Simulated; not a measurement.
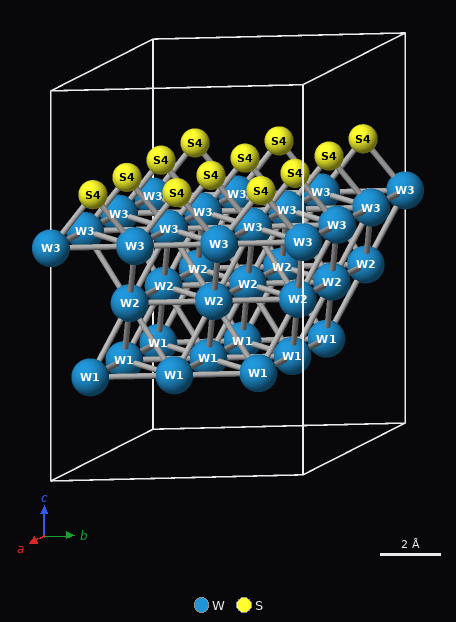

*The structure as given in the input (ball-and-stick view of the 3 × 3 repeat of the cell, with the vacuum cut short, seen slightly off an axis; atoms are numbered from 1 in the order of the input). An atom can appear more than once, as a periodic image.*

**Run report: W$_{3}$S, geometry relaxation (part 1 of 2)**

The run: geometry relaxation of W$_{3}$S (slab, 4 atoms in the cell). Method and program: DFT PBE, scalar-relativistic, plane waves, PAW, PAW set soft_1, no spin polarisation.

The structure derives from an entry of the Crystallography Open Database. The input holds or restrains some coordinates. Forces given for the steps count only the free coordinates. Figures and captions count atoms from 1; the log counts them from 0 in places.

### The input
```yaml
crystal:
  lattice:
    - [2.8547213223, 0.0, 0.0]
    - [-1.4273606611, 2.4722611858, 0.0]
    - [0.0, 0.0, 20.1973423488]
  atoms:
    - { symbol: W, position: [0.6666666667, 0.3333333333, 0.1980458583] }
    - { symbol: W, position: [0.3333333333, 0.6666666667, 0.3143385345] }
    - { symbol: W, position: [0.0, 0.0, 0.4306181575] }
    - { symbol: S, position: [0.0, 0.5, 0.5207098107] }
basis:
  ecutwfc: 420
kpoints:
  mp_grid: { grid: [9, 9, 1] }
hamiltonian:
  xc: pbe
  pseudopotentials: { kind: paw, paw: { folder: soft_1 } }
scf:
  occupations: { method: gaussian, width: 0.1 }
output:
  forces: true
  eigenvalues: true
relax:
  adjacent_minimum: "off"
  f_tol: 0.025
  max_steps: 16
  constraints: [{ sites: [0, 1, 2] }, { sites: [3], fix: xy }]
efield:
  axis: 3
  dipole_correction: true
  ramp_width: 0.04
```

Launched with:
```bash
dft run input.yaml --threads 1 --pin off --max-ram 3072MiB --backend cpu --events-out ev --progress --plain --runs-dir out
```

### The program's output
```
Engine: dft, x86_64-unknown-linux-gnu
Pseudopotentials: kind: paw
Pseudopotential: W, paw, valence charge 14, recommended cutoff 420 eV (normal), [file]
Pseudopotential: S, paw, valence charge 6, recommended cutoff 420 eV (normal), [file]
Functional definition: PBE
  parameter kappa = 0.804
  parameter beta = 0.06672455060314922
  exchange = pbe_x(kappa = kappa, mu = beta*pi^2/3)
  correlation = pbe_c(beta = beta)
Crystal: 4 atoms, lattice volume = 142.545 Å³
Basis set: ecut = 420 eV, 2791 PW (Γ), exchange–correlation on 40×40×288 points (8 copies of the dense FFT grid, shifted against one another)
Bands: 29, of which v1, the nominal top of the filled ones, is band 24 counted from 1 (23 counted from 0)
Symmetry: 2 space group operations
Space group: Cm (ITA 8), of the structure as read, at distance tolerance 5.2e-5 Å
k-points: 25 of 81 (time reversal used)
Non-local potential: W, projectors of the file, l = 0: 3, l = 1: 2, l = 2: 2, l = 3: 1
Non-local potential: S, projectors of the file, l = 0: 2, l = 1: 2, l = 2: 1
PAW form: soft (Blöchl's): semilocal exchange-correlation on the pseudo side does not see the compensation charge
PAW one-centre angular grid: W, 590 points (default); XC on 64 Gauss nodes
PAW one-centre angular grid: S, 110 points (default); XC on 64 Gauss nodes
Initial density: superposition of atomic densities (neutral atoms: chi_scale 0, normalization atom)
Initial wavefunctions: pseudopotential atomic-orbital guess
Functional: x = pbe(κ = 0.804, μ = 0.2195149727645171), c = pbe(β = 0.06672455060314922)
SCF iter   1: F=—  HF=-32058.739294 eV  |F-HF|=—  |Δ(HF+E_count)|=         —  Δρ=4.12e-2  dr2=1.66e1  ethr=3.10e-3  p=0.000 e·Å  D=5.80e-7 V/Å  ΔV_dip=-0.00 eV  dr2_dipole=1.25e0  V_vac-E_F(+/−)=7.10/7.10 eV  ⟨swp⟩=8.2  Hψ=3976  notcnv=0
efield: sawtooth ramp at fractional position 0.8394 (placed from the atoms, in the widest stretch of the axis that holds none; the zero of the levels goes with the place), width 0.0400; the density the first Hamiltonian is built on has a dipole p = 0.000 e·Å; the dipole correction subtracts the counter field D = 5.80e-7 V/Å, which shifts the + side's vacuum level by -0.00 eV against the − side's; the planar-averaged density in the ramp window peaks in size at 1.9e-6 e/Å³
preconditioner: auto → LDOS  [metal: Δε(μ)=0.057 eV  Ē_g=5.738 eV  σ=0.100 eV  W_gap=0.31  n_scr=14 (ndim 8)  ℏωp=15.2 eV  f_vac=0.488  D(μ)=3.33/eV (n_scr^D=12)  β→1.0]
SCF iter   2: F=—  HF=-32057.922119 eV  |F-HF|=—  |Δ(HF+E_count)|=   8.17e-1  Δρ=3.07e-2  dr2=9.79e0  ethr=3.10e-3  p=0.050 e·Å  D=6.40e-2 V/Å  ΔV_dip=-1.29 eV  dr2_dipole=3.89e-2  V_vac-E_F(+/−)=2.61/3.90 eV  ⟨swp⟩=4.5  Hψ=2042  notcnv=0  defer=5
SCF iter   3: F=—  HF=-32057.110769 eV  |F-HF|=—  |Δ(HF+E_count)|=   8.11e-1  Δρ=7.46e-3  dr2=4.87e-1  ethr=3.10e-3  p=0.015 e·Å  D=1.88e-2 V/Å  ΔV_dip=-0.38 eV  dr2_dipole=1.88e-1  V_vac-E_F(+/−)=4.99/5.37 eV  ⟨swp⟩=4.7  Hψ=1909  notcnv=0  defer=4
SCF iter   4: F=—  HF=-32057.093965 eV  |F-HF|=—  |Δ(HF+E_count)|=   1.68e-2  Δρ=2.52e-3  dr2=3.95e-2  ethr=1.01e-3  p=0.023 e·Å  D=2.89e-2 V/Å  ΔV_dip=-0.58 eV  dr2_dipole=7.42e-3  V_vac-E_F(+/−)=4.60/5.19 eV  ⟨swp⟩=2.1  Hψ=1072  notcnv=0  defer=4
SCF iter   5: F=—  HF=-32057.092971 eV  |F-HF|=—  |Δ(HF+E_count)|=   9.94e-4  Δρ=8.76e-4  dr2=6.43e-3  ethr=8.23e-5  p=0.023 e·Å  D=2.87e-2 V/Å  ΔV_dip=-0.58 eV  dr2_dipole=1.97e-3  V_vac-E_F(+/−)=4.61/5.19 eV  ⟨swp⟩=2.2  Hψ=1053  notcnv=0  defer=4
SCF iter   6: F=—  HF=-32057.092717 eV  |F-HF|=—  |Δ(HF+E_count)|=   2.54e-4  Δρ=3.77e-4  dr2=1.09e-3  ethr=1.34e-5  p=0.022 e·Å  D=2.75e-2 V/Å  ΔV_dip=-0.55 eV  dr2_dipole=7.66e-4  V_vac-E_F(+/−)=4.63/5.19 eV  ⟨swp⟩=2.2  Hψ=925  notcnv=0  defer=4
SCF iter   7: F=—  HF=-32057.092742 eV  |F-HF|=—  |Δ(HF+E_count)|=   2.48e-5  Δρ=1.40e-4  dr2=6.31e-5  ethr=2.28e-6  p=0.020 e·Å  D=2.59e-2 V/Å  ΔV_dip=-0.52 eV  dr2_dipole=3.36e-5  V_vac-E_F(+/−)=4.65/5.17 eV  ⟨swp⟩=1.6  Hψ=827  notcnv=0  defer=4
SCF iter   8: F=-32057.092750 eV  HF=-32057.092756 eV  |F-HF|=5.69e-6  |Δ(HF+E_count)|=   1.40e-5  Δρ=4.89e-5  dr2=8.64e-6  ethr=3.26e-8  p=0.020 e·Å  D=2.50e-2 V/Å  ΔV_dip=-0.50 eV  dr2_dipole=4.15e-7  V_vac-E_F(+/−)=4.65/5.16 eV  ⟨swp⟩=11.2  Hψ=4149  notcnv=0
SCF 1 converged in 8 iterations: F = -32057.092750 eV  dr2 = 8.64e-6
  greatest PAW one-centre occupation: 0.999 electrons in one spin orbital (limit 2), on the W atom at site 1 (counted from 0), in its partial waves of l = 0
relax step   1: F+E_penalty+E_count = -32057.09275036 eV  Δ(F+E_penalty+E_count) = +0.000e0 eV  max|allowed force component| = 9.917e-1 eV/Å  Δτ_max = 0.0000 Å  (8 SCF iters, dr2 threshold 1.56e-5 eV, accepted)
Initial density: handed on by an earlier stage of this run
Initial wavefunctions: those handed on with the density
iter 1 solved again at ethr=3.84e-5 eV; its pass at ethr=3.10e-3 eV (dr2=1.84e-2 eV) is discarded
SCF iter   1: F=—  HF=-32057.129426 eV  |F-HF|=—  |Δ(HF+E_count)|=         —  Δρ=2.73e-3  dr2=1.87e-2  ethr=3.84e-5  p=0.020 e·Å  D=2.50e-2 V/Å  ΔV_dip=-0.50 eV  dr2_dipole=3.98e-3  V_vac-E_F(+/−)=4.66/5.17 eV  ⟨swp⟩=2.2  Hψ=2691  notcnv=0  defer=4
efield: sawtooth ramp at fractional position 0.8394 (handed on by an earlier solve), width 0.0400; the density the first Hamiltonian is built on has a dipole p = 0.020 e·Å; the dipole correction subtracts the counter field D = 2.50e-2 V/Å, which shifts the + side's vacuum level by -0.50 eV against the − side's; the planar-averaged density in the ramp window peaks in size at 4.8e-6 e/Å³
preconditioner: auto → LDOS  [metal: Δε(μ)=0.013 eV  Ē_g=5.485 eV  σ=0.100 eV  W_gap=0.07  n_scr=14 (ndim 8)  ℏωp=15.2 eV  f_vac=0.490  D(μ)=4.81/eV (n_scr^D=14)  β→1.0]
SCF iter   2: F=—  HF=-32057.127407 eV  |F-HF|=—  |Δ(HF+E_count)|=   2.02e-3  Δρ=1.46e-3  dr2=1.52e-2  ethr=3.84e-5  p=0.017 e·Å  D=2.22e-2 V/Å  ΔV_dip=-0.45 eV  dr2_dipole=4.32e-3  V_vac-E_F(+/−)=4.71/5.16 eV  ⟨swp⟩=2.0  Hψ=1205  notcnv=0  defer=4
SCF iter   3: F=—  HF=-32057.126209 eV  |F-HF|=—  |Δ(HF+E_count)|=   1.20e-3  Δρ=3.09e-4  dr2=5.04e-4  ethr=3.16e-5  p=0.019 e·Å  D=2.36e-2 V/Å  ΔV_dip=-0.48 eV  dr2_dipole=1.81e-4  V_vac-E_F(+/−)=4.68/5.16 eV  ⟨swp⟩=2.1  Hψ=1018  notcnv=0  defer=4
SCF iter   4: F=—  HF=-32057.126157 eV  |F-HF|=—  |Δ(HF+E_count)|=   5.20e-5  Δρ=1.55e-4  dr2=1.41e-4  ethr=1.05e-6  p=0.018 e·Å  D=2.28e-2 V/Å  ΔV_dip=-0.46 eV  dr2_dipole=2.29e-5  V_vac-E_F(+/−)=4.69/5.15 eV  ⟨swp⟩=3.0  Hψ=1451  notcnv=0  defer=4
SCF iter   5: F=-32057.126137 eV  HF=-32057.126139 eV  |F-HF|=2.03e-6  |Δ(HF+E_count)|=   1.85e-5  Δρ=3.86e-5  dr2=3.22e-6  ethr=1.28e-7  p=0.018 e·Å  D=2.29e-2 V/Å  ΔV_dip=-0.46 eV  dr2_dipole=9.56e-7  V_vac-E_F(+/−)=4.69/5.15 eV  ⟨swp⟩=7.9  Hψ=4091  notcnv=0
SCF 2 converged in 5 iterations: F = -32057.126137 eV  dr2 = 3.22e-6
relax step   2: F+E_penalty+E_count = -32057.12613659 eV  Δ(F+E_penalty+E_count) = -3.339e-2 eV  max|allowed force component| = 1.712e-1 eV/Å  Δτ_max = 0.0588 Å  (5 SCF iters, dr2 threshold 6.15e-5 eV, accepted)
SCF iter   1: F=—  HF=-32057.127558 eV  |F-HF|=—  |Δ(HF+E_count)|=         —  Δρ=5.85e-4  dr2=9.23e-4  ethr=1.98e-5  p=0.018 e·Å  D=2.29e-2 V/Å  ΔV_dip=-0.46 eV  dr2_dipole=2.70e-4  V_vac-E_F(+/−)=4.69/5.16 eV  ⟨swp⟩=2.6  Hψ=1550  notcnv=0  defer=4
efield: sawtooth ramp at fractional position 0.8394 (handed on by an earlier solve), width 0.0400; the density the first Hamiltonian is built on has a dipole p = 0.018 e·Å; the dipole correction subtracts the counter field D = 2.29e-2 V/Å, which shifts the + side's vacuum level by -0.46 eV against the − side's; the planar-averaged density in the ramp window peaks in size at 4.9e-6 e/Å³
preconditioner: auto → LDOS  [metal: Δε(μ)=0.006 eV  Ē_g=5.467 eV  σ=0.100 eV  W_gap=0.03  n_scr=14 (ndim 8)  ℏωp=15.2 eV  f_vac=0.490  D(μ)=4.72/eV (n_scr^D=14)  β→1.0]
SCF iter   2: F=—  HF=-32057.127406 eV  |F-HF|=—  |Δ(HF+E_count)|=   1.52e-4  Δρ=3.29e-4  dr2=8.71e-4  ethr=1.92e-6  p=0.018 e·Å  D=2.23e-2 V/Å  ΔV_dip=-0.45 eV  dr2_dipole=2.64e-4  V_vac-E_F(+/−)=4.71/5.16 eV  ⟨swp⟩=3.5  Hψ=1651  notcnv=0  defer=4
SCF iter   3: F=—  HF=-32057.127339 eV  |F-HF|=—  |Δ(HF+E_count)|=   6.66e-5  Δρ=6.08e-5  dr2=2.67e-5  ethr=1.82e-6  p=0.018 e·Å  D=2.26e-2 V/Å  ΔV_dip=-0.46 eV  dr2_dipole=1.48e-5  V_vac-E_F(+/−)=4.70/5.15 eV  ⟨swp⟩=2.0  Hψ=897  notcnv=0  defer=4
SCF iter   4: F=—  HF=-32057.127340 eV  |F-HF|=—  |Δ(HF+E_count)|=   1.15e-6  Δρ=2.81e-5  dr2=3.66e-6  ethr=5.57e-8  p=0.018 e·Å  D=2.24e-2 V/Å  ΔV_dip=-0.45 eV  dr2_dipole=6.85e-7  V_vac-E_F(+/−)=4.70/5.15 eV  ⟨swp⟩=2.6  Hψ=1160  notcnv=0  defer=4
SCF iter   5: F=-32057.127340 eV  HF=-32057.127340 eV  |F-HF|=6.82e-8  |Δ(HF+E_count)|=   6.10e-8  Δρ=8.72e-6  dr2=1.78e-7  ethr=3.82e-9  p=0.018 e·Å  D=2.25e-2 V/Å  ΔV_dip=-0.45 eV  dr2_dipole=3.84e-8  V_vac-E_F(+/−)=4.70/5.15 eV  ⟨swp⟩=9.5  Hψ=3657  notcnv=0
SCF 3 converged in 5 iterations: F = -32057.127340 eV  dr2 = 1.78e-7
relax step   3: F+E_penalty+E_count = -32057.12734025 eV  Δ(F+E_penalty+E_count) = -1.204e-3 eV  max|allowed force component| = 1.126e-2 eV/Å  Δτ_max = 0.0133 Å  (5 SCF iters, dr2 threshold 1.83e-6 eV, accepted)
iter 1 solved again at ethr=3.67e-10 eV; its pass at ethr=3.10e-3 eV (dr2=1.76e-7 eV) is discarded
SCF iter   1: F=—  HF=-32057.127361 eV  |F-HF|=—  |Δ(HF+E_count)|=         —  Δρ=8.66e-6  dr2=1.76e-7  ethr=3.67e-10  p=0.018 e·Å  D=2.25e-2 V/Å  ΔV_dip=-0.45 eV  dr2_dipole=3.75e-8  V_vac-E_F(+/−)=4.70/5.15 eV  ⟨swp⟩=1.0  Hψ=2050  notcnv=0
efield: sawtooth ramp at fractional position 0.8394 (handed on by an earlier solve), width 0.0400; the density the first Hamiltonian is built on has a dipole p = 0.018 e·Å; the dipole correction subtracts the counter field D = 2.25e-2 V/Å, which shifts the + side's vacuum level by -0.45 eV against the − side's; the planar-averaged density in the ramp window peaks in size at 4.8e-6 e/Å³
preconditioner: auto → LDOS  [metal: Δε(μ)=0.006 eV  Ē_g=5.467 eV  σ=0.100 eV  W_gap=0.04  n_scr=14 (ndim 8)  ℏωp=15.2 eV  f_vac=0.490  D(μ)=4.71/eV (n_scr^D=14)  β→1.0]
SCF iter   2: F=—  HF=-32057.127340 eV  |F-HF|=—  |Δ(HF+E_count)|=   2.09e-5  Δρ=5.70e-6  dr2=1.70e-7  ethr=3.67e-10  p=0.018 e·Å  D=2.24e-2 V/Å  ΔV_dip=-0.45 eV  dr2_dipole=2.77e-8  V_vac-E_F(+/−)=4.70/5.15 eV  ⟨swp⟩=2.3  Hψ=1260  notcnv=0
SCF iter   3: F=-32057.127340 eV  HF=-32057.127340 eV  |F-HF|=5.58e-9  |Δ(HF+E_count)|=   5.94e-9  Δρ=1.91e-6  dr2=1.34e-8  ethr=2.08e-10  p=0.018 e·Å  D=2.24e-2 V/Å  ΔV_dip=-0.45 eV  dr2_dipole=2.77e-9  V_vac-E_F(+/−)=4.70/5.15 eV  ⟨swp⟩=4.0  Hψ=3194  notcnv=0
SCF 4 converged in 3 iterations: F = -32057.127340 eV  dr2 = 1.34e-8
relax step   4: F+E_penalty+E_count = -32057.12734038 eV  Δ(F+E_penalty+E_count) = -1.282e-7 eV  max|allowed force component| = 1.114e-2 eV/Å  Δτ_max = 0.0000 Å  (3 SCF iters, accepted)
```

Timing: a run of the PBE relaxation behind this (4 atoms in its input) took 39 s (wall time) on one thread of AMD EPYC 7R43 (Zen 3), with a peak memory of 0.44 GiB. The host was shared, and the program was a development build.
